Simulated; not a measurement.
# NbB2: one candidate structure

Where does NbB2 go from the start given, structure listed in a database for this formula (P6/mmm, No. 191)?

Method: DFT PBE, scalar-relativistic, plane waves, PAW.

**1. The system as given**

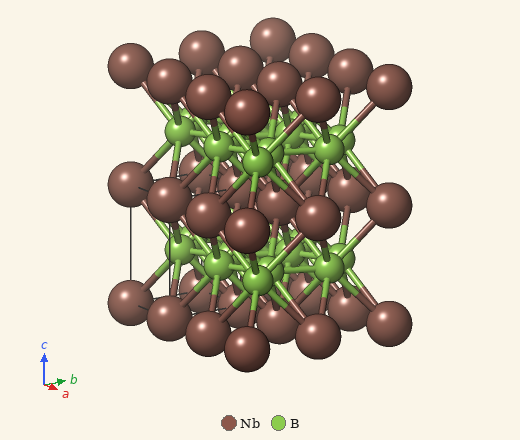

Start, viewed slightly off an axis; niobium brown, boron green. 3×2×2 cells are drawn. Atoms on the faces are drawn again on the opposite ones.

As a file:

```
Nb B
1.0
     3.11109    0.00000    0.00000
    -1.55555    2.69429    0.00000
     0.00000    0.00000    3.34521
Nb B
1 2
Direct
  0.00000 0.00000 0.00000
  0.33333 0.66667 0.50000
  0.66667 0.33333 0.50000
```

**2. Quick check of gap, pressure and forces**

input.yaml reads:

```yaml
crystal:
  lattice:
    - [3.1110939549, 0.0, 0.0]
    - [-1.5555469774, 2.6942863985, 0.0]
    - [0.0, 0.0, 3.34520631]
  atoms:
    - { symbol: Nb, position: [0.0, 0.0, 0.0] }
    - { symbol: B, position: [0.33333333, 0.66666667, 0.5] }
    - { symbol: B, position: [0.66666667, 0.33333333, 0.5] }
basis:
  ecutwfc: 420
kpoints:
  mp_grid: { grid: [6, 6, 6] }
hamiltonian:
  xc: pbe
scf:
  occupations: { method: gaussian, width: 0.1 }
  lower_state_search: "off"
output:
  forces: true
  stress: true
  eigenvalues: true
```

On the command line:

```console
> dft run input.yaml --threads 1 --pin off --max-ram 2560MiB --backend cpu --events-out ev --progress --plain --runs-dir out
```

Output, shortened:

```text
Warning: RAYON_NUM_THREADS=1 ignored (pool sized by the plan → 1); use --threads N
[...]
Pseudopotentials: kind: paw
Pseudopotential: Nb, paw, valence charge 13, recommended cutoff 420 eV (normal), Nb.paw
Pseudopotential: B, paw, valence charge 3, recommended cutoff 420 eV (normal), B.paw
Functional definition: PBE
[...]
Crystal: 3 atoms, lattice volume = 28.040 Å³
Basis set: ecut = 420 eV, 563 PW (Γ), exchange–correlation on 48×48×48 points (8 copies of the dense FFT grid, shifted against one another)
Bands: 14, of which v1, the nominal top of the filled ones, is band 10 counted from 1 (9 counted from 0)
Symmetry: 24 space group operations
Space group: P6/mmm (ITA 191), of the structure as read, at distance tolerance 3.0e-5 Å
k-points: 28 of 216
[...]
SCF iter   1: F=—  HF=-4866.291763 eV  |F-HF|=—  |Δ(HF+E_count)|=         —  Δρ=3.01e-3  dr2=2.22e-3  ethr=1.77e-3  ⟨swp⟩=5.1  Hψ=2051  notcnv=0
[...]
SCF iter   6: F=-4866.291183 eV  HF=-4866.291183 eV  |F-HF|=2.27e-11  |Δ(HF+E_count)|=  3.96e-10  Δρ=6.56e-7  dr2=2.87e-11  ethr=9.86e-12  ⟨swp⟩=3.1  Hψ=1194  notcnv=0
[...]
SCF converged after 6 iterations
Free energy (F): -4866.291183 eV
[...]
E sigma→0 (E₀):  -4866.288200 eV
Entropy (-TS):   -0.005966 eV (-1.989 meV/atom)
Fermi energy:    18.133233 eV
[...]
--- Forces (eV/Å), atoms counted from 1 ---
  atom   1  Nb    -0.00000000    -0.00000000     0.00000000
  atom   2  B     -0.00000000     0.00000000    -0.00000000
  atom   3  B      0.00000000    -0.00000000     0.00000000
[...]
--- Stress (GPa, compression-positive) ---
       -1.680444       0.000000       0.000000
        0.000000      -1.680444      -0.000000
        0.000000      -0.000000      -1.598608
  P = ⅓ Tr σ = -1.6532 GPa (-16.532 kbar)
--- Band table (eV; the first three rows and the last of 28) ---
  k-point 0: bands = ["-37.5369", "-13.7149", "-13.2898", "-13.2898", "3.9978", "13.9874", "13.9874", "14.0129", "15.0062", "19.4472", "19.4472", "21.2207", "21.2207", "22.4874"]
[...]
```

Wall time 0.51 s (1 thread of Intel Xeon 6975P-C (Granite Rapids), shared host); peak memory 0.32 GiB.

From the probe: pressure -1.7 GPa, largest force 0.00 eV/Å, gap on this mesh none (metal). By this gap the next run takes a mesh of 18×18×14.

**3. Full relaxation**

input.yaml: that of step 2 with these lines changed.

```diff
@@ -12,3 +12,3 @@
 kpoints:
-  mp_grid: { grid: [6, 6, 6] }
+  mp_grid: { grid: [18, 18, 14] }
 hamiltonian:
@@ -17,3 +17,2 @@
   occupations: { method: gaussian, width: 0.1 }
-  lower_state_search: "off"
 output:
@@ -22 +21,6 @@
   eigenvalues: true
+relax:
+  adjacent_minimum: "off"
+  f_tol: 0.01
+  max_steps: 80
+  cell: { stress_tol: 0.05 }
```

On the command line:

```console
> dft run input.yaml --threads 1 --pin off --max-ram 2560MiB --backend cpu --events-out ev --progress --plain --runs-dir out
```

Output:

```text
Warning: RAYON_NUM_THREADS=1 ignored (pool sized by the plan → 1); use --threads N
Engine: dft, x86_64-unknown-linux-gnu
[... 4 set-up lines as earlier in the session ...]
  parameter kappa = 0.804
  parameter beta = 0.06672455060314922
  exchange = pbe_x(kappa = kappa, mu = beta*pi^2/3)
  correlation = pbe_c(beta = beta)
Crystal: 3 atoms, lattice volume = 28.040 Å³
Basis set: ecut = 420 eV, 563 PW (Γ), exchange–correlation on 48×48×48 points (8 copies of the dense FFT grid, shifted against one another)
Bands: 14, of which v1, the nominal top of the filled ones, is band 10 counted from 1 (9 counted from 0)
[... 2 set-up lines as earlier in the session ...]
k-points: 296 of 4536
Non-local potential: Nb, projectors of the file, l = 0: 3, l = 1: 2, l = 2: 2, l = 3: 1
Non-local potential: B, projectors of the file, l = 0: 2, l = 1: 2, l = 2: 1
PAW form: soft (Blöchl's): semilocal exchange-correlation on the pseudo side does not see the compensation charge
PAW one-centre angular grid: Nb, 590 points (default); XC on 64 Gauss nodes
PAW one-centre angular grid: B, 110 points (default); XC on 64 Gauss nodes
Initial density: superposition of atomic densities (neutral atoms: chi_scale 0, normalization atom), corrected by the library's trained network
Initial wavefunctions: pseudopotential atomic-orbital guess
Functional: x = pbe(κ = 0.804, μ = 0.2195149727645171), c = pbe(β = 0.06672455060314922)
SCF iter   1: F=—  HF=-4866.304310 eV  |F-HF|=—  |Δ(HF+E_count)|=         —  Δρ=1.47e-3  dr2=3.28e-4  ethr=1.77e-3  ⟨swp⟩=5.1  Hψ=22021  notcnv=0
preconditioner: auto → none  [metal: Δε(μ)=0.009 eV  Ē_g=9.234 eV  σ=0.100 eV  W_gap=0.05  n_scr=8 (ndim 8)  ℏωp=23.3 eV  f_vac=0.000  D(μ)=1.27/eV (n_scr^D=8)  sad-step TF]
SCF iter   2: F=—  HF=-4866.304108 eV  |F-HF|=—  |Δ(HF+E_count)|=   2.02e-4  Δρ=8.70e-4  dr2=1.47e-4  ethr=1.73e-6  ⟨swp⟩=1.9  Hψ=7526  notcnv=0
SCF iter   3: F=—  HF=-4866.304114 eV  |F-HF|=—  |Δ(HF+E_count)|=   6.24e-6  Δρ=2.50e-4  dr2=1.04e-5  ethr=7.72e-7  ⟨swp⟩=2.0  Hψ=6435  notcnv=0
SCF iter   4: F=—  HF=-4866.304110 eV  |F-HF|=—  |Δ(HF+E_count)|=   3.77e-6  Δρ=8.22e-5  dr2=9.53e-7  ethr=5.45e-8  ⟨swp⟩=2.0  Hψ=6416  notcnv=0
SCF iter   5: F=—  HF=-4866.304110 eV  |F-HF|=—  |Δ(HF+E_count)|=   2.95e-7  Δρ=2.60e-5  dr2=1.06e-7  ethr=5.02e-9  ⟨swp⟩=2.0  Hψ=6848  notcnv=0
SCF iter   6: F=-4866.304110 eV  HF=-4866.304110 eV  |F-HF|=4.21e-9  |Δ(HF+E_count)|=   4.57e-8  Δρ=7.00e-6  dr2=6.26e-9  ethr=5.26e-10  ⟨swp⟩=5.0  Hψ=13469  notcnv=0
SCF 1 converged in 6 iterations: F = -4866.304110 eV  dr2 = 6.26e-9
relax step   1: F+E_penalty+E_count = -4866.30410965 eV  Δ(F+E_penalty+E_count) = +0.000e0 eV  max|allowed force component| = 1.110e-16 eV/Å  Δτ_max = 0.0000 Å  P = -1.838 GPa  Ω = 28.040 Å³  (6 SCF iters, dr2 threshold 1.00e-7 eV, accepted)
Crystal: 3 atoms, lattice volume = 27.792 Å³
Basis set: ecut = 420 eV, 551 PW (Γ), exchange–correlation on 48×48×48 points (8 copies of the dense FFT grid, shifted against one another)
Initial density: handed on by an earlier stage of this run
Initial wavefunctions: those handed on with the density
iter 1 solved again at ethr=6.27e-6 eV; its pass at ethr=3.10e-3 eV (dr2=1.19e-3 eV) is discarded
SCF iter   1: F=—  HF=-4866.305956 eV  |F-HF|=—  |Δ(HF+E_count)|=         —  Δρ=1.46e-3  dr2=1.18e-3  ethr=6.27e-6  ⟨swp⟩=2.0  Hψ=25887  notcnv=0
preconditioner: auto → none  [metal: Δε(μ)=0.008 eV  Ē_g=9.323 eV  σ=0.100 eV  W_gap=0.05  n_scr=8 (ndim 8)  ℏωp=23.4 eV  f_vac=0.000  D(μ)=1.27/eV (n_scr^D=8)]
SCF iter   2: F=—  HF=-4866.305685 eV  |F-HF|=—  |Δ(HF+E_count)|=   2.70e-4  Δρ=5.71e-4  dr2=1.44e-4  ethr=6.21e-6  ⟨swp⟩=2.0  Hψ=4984  notcnv=0
SCF iter   3: F=—  HF=-4866.305647 eV  |F-HF|=—  |Δ(HF+E_count)|=   3.80e-5  Δρ=1.15e-4  dr2=3.46e-6  ethr=7.60e-7  ⟨swp⟩=2.0  Hψ=4865  notcnv=0
iter 4 did not close the SCF: its close was put off for the readings that it lacked (scf_convergence_deferred on its scf_iter line)
SCF iter   4: F=-4866.305647 eV  HF=-4866.305647 eV  |F-HF|=1.06e-8  |Δ(HF+E_count)|=   6.99e-7  Δρ=2.30e-5  dr2=6.13e-8  ethr=1.82e-8  ⟨swp⟩=2.3  Hψ=5710  notcnv=0
iter 5 did not close the SCF: its close was put off for the readings that it lacked (scf_convergence_deferred on its scf_iter line)
SCF iter   5: F=-4866.305647 eV  HF=-4866.305647 eV  |F-HF|=1.61e-9  |Δ(HF+E_count)|=   1.95e-8  Δρ=3.73e-6  dr2=3.09e-9  ethr=3.23e-10  ⟨swp⟩=2.5  Hψ=6705  notcnv=0
SCF iter   6: F=-4866.305647 eV  HF=-4866.305647 eV  |F-HF|=2.73e-12  |Δ(HF+E_count)|=  2.27e-11  Δρ=3.91e-7  dr2=1.74e-11  ethr=1.62e-11  ⟨swp⟩=1.7  Hψ=11569  notcnv=0
SCF 2 converged in 6 iterations: F = -4866.305647 eV  dr2 = 1.74e-11
relax step   2: F+E_penalty+E_count = -4866.30564675 eV  Δ(F+E_penalty+E_count) = -1.537e-3 eV  max|allowed force component| = 2.313e-16 eV/Å  Δτ_max = 0.0000 Å  P = +0.587 GPa  Ω = 27.792 Å³  energy of the carried Pulay correction = +3.115e-4 eV  (6 SCF iters, dr2 threshold 3.00e-7 eV, accepted)
Crystal: 3 atoms, lattice volume = 27.852 Å³
iter 1 solved again at ethr=3.54e-7 eV; its pass at ethr=3.10e-3 eV (dr2=6.72e-5 eV) is discarded
SCF iter   1: F=—  HF=-4866.305740 eV  |F-HF|=—  |Δ(HF+E_count)|=         —  Δρ=3.54e-4  dr2=6.91e-5  ethr=3.54e-7  ⟨swp⟩=2.0  Hψ=25211  notcnv=0
preconditioner: auto → none  [metal: Δε(μ)=0.008 eV  Ē_g=9.291 eV  σ=0.100 eV  W_gap=0.05  n_scr=8 (ndim 8)  ℏωp=23.3 eV  f_vac=0.000  D(μ)=1.28/eV (n_scr^D=8)]
SCF iter   2: F=—  HF=-4866.305725 eV  |F-HF|=—  |Δ(HF+E_count)|=   1.57e-5  Δρ=1.39e-4  dr2=8.34e-6  ethr=3.54e-7  ⟨swp⟩=2.1  Hψ=5144  notcnv=0
iter 3 did not close the SCF: its close was put off for the readings that it lacked (scf_convergence_deferred on its scf_iter line)
SCF iter   3: F=-4866.305723 eV  HF=-4866.305723 eV  |F-HF|=1.10e-7  |Δ(HF+E_count)|=   2.12e-6  Δρ=2.94e-5  dr2=2.11e-7  ethr=4.39e-8  ⟨swp⟩=2.1  Hψ=4935  notcnv=0
iter 4 did not close the SCF: its close was put off for the readings that it lacked (scf_convergence_deferred on its scf_iter line)
SCF iter   4: F=-4866.305723 eV  HF=-4866.305723 eV  |F-HF|=6.98e-10  |Δ(HF+E_count)|=   3.42e-8  Δρ=5.63e-6  dr2=3.61e-9  ethr=1.11e-9  ⟨swp⟩=2.2  Hψ=5675  notcnv=0
iter 5 did not close the SCF: its close was put off for the readings that it lacked (scf_convergence_deferred on its scf_iter line)
SCF iter   5: F=-4866.305723 eV  HF=-4866.305723 eV  |F-HF|=5.00e-11  |Δ(HF+E_count)|=   1.14e-9  Δρ=8.16e-7  dr2=1.22e-10  ethr=1.90e-11  ⟨swp⟩=2.4  Hψ=6702  notcnv=0
SCF iter   6: F=-4866.305723 eV  HF=-4866.305723 eV  |F-HF|=1.82e-12  |Δ(HF+E_count)|=  9.09e-12  Δρ=8.91e-8  dr2=1.17e-12  ethr=1.00e-12  ⟨swp⟩=1.1  Hψ=10681  notcnv=0
SCF 3 converged in 6 iterations: F = -4866.305723 eV  dr2 = 1.17e-12
relax step   3: F+E_penalty+E_count = -4866.30572262 eV  Δ(F+E_penalty+E_count) = -7.587e-5 eV  max|allowed force component| = 2.313e-16 eV/Å  Δτ_max = 0.0000 Å  P = -0.013 GPa  Ω = 27.852 Å³  energy of the carried Pulay correction = +2.353e-4 eV  (6 SCF iters, dr2 threshold 3.00e-7 eV, accepted)
Initial wavefunctions: pseudopotential atomic-orbital guess (no wavefunctions were taken with the density)
iter 1 solved again at ethr=1.93e-8 eV; its pass at ethr=3.10e-3 eV (dr2=3.66e-6 eV) is discarded
SCF iter   1: F=—  HF=-4866.305504 eV  |F-HF|=—  |Δ(HF+E_count)|=         —  Δρ=1.89e-5  dr2=1.16e-8  ethr=1.93e-8  ⟨swp⟩=3.0  Hψ=33125  notcnv=0
preconditioner: auto → none  [metal: Δε(μ)=0.008 eV  Ē_g=9.294 eV  σ=0.100 eV  W_gap=0.04  n_scr=8 (ndim 8)  ℏωp=23.3 eV  f_vac=0.000  D(μ)=1.27/eV (n_scr^D=8)]
SCF iter   2: F=—  HF=-4866.305503 eV  |F-HF|=—  |Δ(HF+E_count)|=   4.87e-7  Δρ=9.55e-6  dr2=2.55e-9  ethr=6.11e-11  ⟨swp⟩=2.1  Hψ=6375  notcnv=0
SCF iter   3: F=—  HF=-4866.305503 eV  |F-HF|=—  |Δ(HF+E_count)|=   1.38e-8  Δρ=9.06e-7  dr2=3.23e-11  ethr=1.34e-11  ⟨swp⟩=2.0  Hψ=5776  notcnv=0
iter 4 did not close the SCF: its close was put off for the readings that it lacked (scf_convergence_deferred on its scf_iter line)
SCF iter   4: F=-4866.305503 eV  HF=-4866.305503 eV  |F-HF|=0.00e0  |Δ(HF+E_count)|=  1.24e-10  Δρ=6.82e-8  dr2=4.69e-13  ethr=1.00e-12  ⟨swp⟩=1.0  Hψ=4144  notcnv=0
iter 5 did not close the SCF: its close was put off for the readings that it lacked (scf_convergence_deferred on its scf_iter line)
SCF iter   5: F=-4866.305503 eV  HF=-4866.305503 eV  |F-HF|=0.00e0  |Δ(HF+E_count)|=    0.00e0  Δρ=1.28e-8  dr2=3.68e-14  ethr=1.00e-12  ⟨swp⟩=1.0  Hψ=4144  notcnv=0
iter 6 did not close the SCF: its close was put off for the readings that it lacked (scf_convergence_deferred on its scf_iter line)
SCF iter   6: F=-4866.305503 eV  HF=-4866.305503 eV  |F-HF|=9.09e-13  |Δ(HF+E_count)|=    0.00e0  Δρ=2.33e-9  dr2=1.05e-15  ethr=1.00e-12  ⟨swp⟩=1.0  Hψ=4144  notcnv=0
iter 7 did not close the SCF: its close was put off for the readings that it lacked (scf_convergence_deferred on its scf_iter line)
SCF iter   7: F=-4866.305503 eV  HF=-4866.305503 eV  |F-HF|=2.73e-12  |Δ(HF+E_count)|=  1.82e-12  Δρ=5.17e-10  dr2=2.23e-17  ethr=1.00e-12  ⟨swp⟩=1.0  Hψ=4144  notcnv=0
SCF iter   8: F=-4866.305503 eV  HF=-4866.305503 eV  |F-HF|=2.73e-12  |Δ(HF+E_count)|=  9.09e-13  Δρ=1.08e-10  dr2=5.15e-18  ethr=1.00e-12  ⟨swp⟩=1.6  Hψ=9832  notcnv=0
SCF 4 converged in 8 iterations: F = -4866.305503 eV  dr2 = 5.15e-18
relax step   4: F+E_penalty+E_count = -4866.30550327 eV  Δ(F+E_penalty+E_count) = +2.193e-4 eV  max|allowed force component| = 2.313e-16 eV/Å  Δτ_max = 0.0000 Å  P = -0.023 GPa  Ω = 27.852 Å³  stress off target by 2.88e-2 GPa  SCF on the basis re-selected at this cell (its energy is not comparable with the rows above)  (8 SCF iters)
basis re-selected at this cell: Δ(F+E_penalty+E_count) = +2.193e-4 eV, ΔP = -0.010 GPa vs the last step (what re-selecting the basis moved, of the pressure what is left beyond the Pulay correction that the steps carried, after the strain that the cell walked since its last selection, with what the two solves' SCF thresholds leave and, on support functions, any second-order correction that the steps lacked; it is no measure of the basis error at this ecutwfc). This SCF's stress stands 2.88e-2 GPa from its target on what of the cell is left free (relax.cell.stress_tol is 5.00e-2 GPa) and its largest allowed force component is 2.31e-16 eV/Å (relax.f_tol is 1.00e-2 eV/Å): within both
SCF converged after 8 iterations
Free energy (F): -4866.305503 eV
Harris-Foulkes:  -4866.305503 eV  (|F-HF|=2.73e-12)
Internal energy: -4866.299129 eV  (E = F + TS)
E sigma→0 (E₀):  -4866.302316 eV
Entropy (-TS):   -0.006374 eV (-2.125 meV/atom)
Fermi energy:    18.359030 eV
--- Per-component energies (eV) ---
  E_band       = -21.312203
  E_kinetic    = 496.963986
  E_local      = -711.692966  (includes V_loc(G=0)·N_el)
  E_nonlocal   = 140.514967
  E_hartree    = 229.083185
  E_xc         = -242.480488
  E_vxc        = -292.905175  (∫ρ·V_xc dr)
  E_paw        = -3230.294915  (= ΣΔE_a)
  E_vpaw       = -112.359388  (= ΣTr[D̂ρ^β])
  E_aug_tail   = 0.000004  (compensation charges beyond the density's cutoff)
  E_ewald      = -1548.392901
  E_smearing   = -0.006374  (= −TS)
  E_closure    = 0.000000  (closes the sum)
  Σ components = -4866.305503   (vs F -4866.305503, Δ=0.00e0)
--- Forces (eV/Å), atoms counted from 1 ---
  atom   1  Nb     0.00000000     0.00000000     0.00000000
  atom   2  B      0.00000000     0.00000000    -0.00000000
  atom   3  B     -0.00000000    -0.00000000     0.00000000
  max |Σ_I F_I| component: 7.40e-17 eV/Å
--- Stress (GPa, compression-positive) ---
       -0.019515       0.000000       0.000000
       -0.000000      -0.019515       0.000000
        0.000000       0.000000      -0.028819
  P = ⅓ Tr σ = -0.0226 GPa (-0.226 kbar)
--- Band table (eV; the first three rows and the last of 296) ---
  k-point 0: bands = ["-37.4178", "-13.6021", "-13.1654", "-13.1654", "4.0973", "14.0640", "14.0640", "14.1121", "15.1797", "19.5744", "19.5744", "21.4165", "21.4165", "22.6075"]
  k-point 1: bands = ["-37.4167", "-13.6199", "-13.1640", "-13.1640", "4.1785", "13.7207", "14.1208", "14.1208", "15.5288", "19.2473", "19.2473", "21.2375", "21.2375", "22.6266"]
  k-point 2: bands = ["-37.4137", "-13.6694", "-13.1601", "-13.1601", "4.4146", "12.9992", "14.2903", "14.2903", "16.1444", "18.5912", "18.5912", "20.7470", "20.7470", "22.6219"]
  k-point 295: bands = ["-37.3007", "-13.7564", "-13.6197", "-13.6197", "8.2219", "8.2219", "12.1806", "14.0480", "14.0480", "20.5236", "22.8556", "22.8556", "23.3254", "23.3254"]
--- Relaxed structure (3 steps of the walk, 3 accepted, 1 SCFs on fresh bases) ---
  F+E_penalty+E_count = -4866.30550327 eV   max|allowed force component| = 2.313e-16 eV/Å   (the final SCF, on the basis selected at the relaxed cell)
  cell:  # Å, volume = 27.8525 Å³
    - [3.1089382701027732, -2.8847507851507172e-11, -3.944485318613447e-34]
    - [-1.554469135026404, 2.6924195207210726, 1.4029052441451458e-34]
    - [-4.94819622839441e-34, -1.4137703509698315e-34, 3.3274309023819684]
  atoms:
    - { symbol: Nb, position: [2.6521585988572347e-34, 5.9568337722825755e-36, 4.197628418615935e-36] }
    - { symbol: B, position: [0.33333333333333326, 0.6666666666666666, 0.5] }
    - { symbol: B, position: [0.6666666666666666, 0.3333333333333333, 0.5] }
```

Run time: 14 s. Hardware: 1 thread of Intel Xeon 6975P-C (Granite Rapids), shared host; peak memory 0.45 GiB.

The steps of the relaxation:

```csv
step,energy from step 1 (eV/cell),largest force component (eV/Å),pressure (GPa),volume (Å³)
1,0.0000,0.0000,-1.84,28.04
2,-0.0015,0.0000,0.59,27.79
3,-0.0016,0.0000,-0.01,27.85
4,-0.0014,0.0000,-0.02,27.85
```

Step 1 is the start. Step 4 repeats the geometry before it on a plane-wave basis chosen anew for that cell, so its energy need not be comparable with the rows above.

|  | before | after | change |
| --- | --- | --- | --- |
| a (Å) | 3.111 | 3.109 | -0.1 % |
| b (Å) | 3.111 | 3.109 | -0.1 % |
| c (Å) | 3.345 | 3.327 | -0.5 % |
| volume (Å³/atom) | 9.35 | 9.28 | -0.7 % |
| shortest distance (Å) | 1.796 | 1.795 | -0.1 % |
| space group (0.01 Å) | P6/mmm | P6/mmm | same |

Forces and stress were held to the start's 24 operations: a distortion of lower symmetry was not tested.

**4. A run with other settings**

input.yaml reads:

```yaml
crystal:
  lattice:
    - [3.1089382701, 0.0, 0.0]
    - [-1.554469135, 2.6924195207, 0.0]
    - [0.0, 0.0, 3.3274309024]
  atoms:
    - { symbol: Nb, position: [0.0, 0.0, 0.0] }
    - { symbol: B, position: [0.3333333333, 0.6666666667, 0.5] }
    - { symbol: B, position: [0.6666666667, 0.3333333333, 0.5] }
basis:
  ecutwfc: 420
kpoints:
  mp_grid: { grid: [18, 18, 14] }
hamiltonian:
  xc: pbe
scf:
  occupations: { method: gaussian, width: 0.1 }
  max_iter: many
output:
  forces: true
  eigenvalues: true
  stress: true
```

On the command line:

```console
> dft run input.yaml --threads 1 --pin off --max-ram 2560MiB --backend cpu --events-out ev --progress --plain --runs-dir out
```

Output:

```text
Error: YAML parse error: error: line 18 column 13: invalid u64
  --> <input>:18:13
   |
16 | scf:
17 |   occupations: { method: gaussian, width: 0.1 }
18 |   max_iter: many
   |             ^ invalid u64
19 | output:
20 |   forces: true
   |
```

Run time: 0.02 s. Hardware: 1 thread of Intel Xeon 6975P-C (Granite Rapids), shared host; peak memory 0.027 GiB.

**5. Reading the log**

The run ended at the input check. The line that matters: «line 18 column 13: invalid u64»

The suspect setting: scf.max_iter is many. A value is not one that its key takes.

Fix: delete scf.max_iter (the default then holds).

**6. Results**

Formation energies count from the elements, computed with the same settings in runs not shown here.

```
                          quantity                                                                       value
                              cell  a = 3.109 Å, b = 3.109 Å, c = 3.327 Å, α = 90.00°, β = 90.00°, γ = 120.00°
                       space group                                                            P6/mmm (No. 191)
                            volume                                                                9.28 Å³/atom
                   gap on the mesh                                                                none (metal)
formation energy from the elements                                                              -0.730 eV/atom
```

What this shows: The space group stayed P6/mmm, and from the first guess the volume went from 9.35 to 9.28 Å³/atom. With -0.73 eV/atom it lies under the elements, which doesn't yet make it stable against other compounds of them.
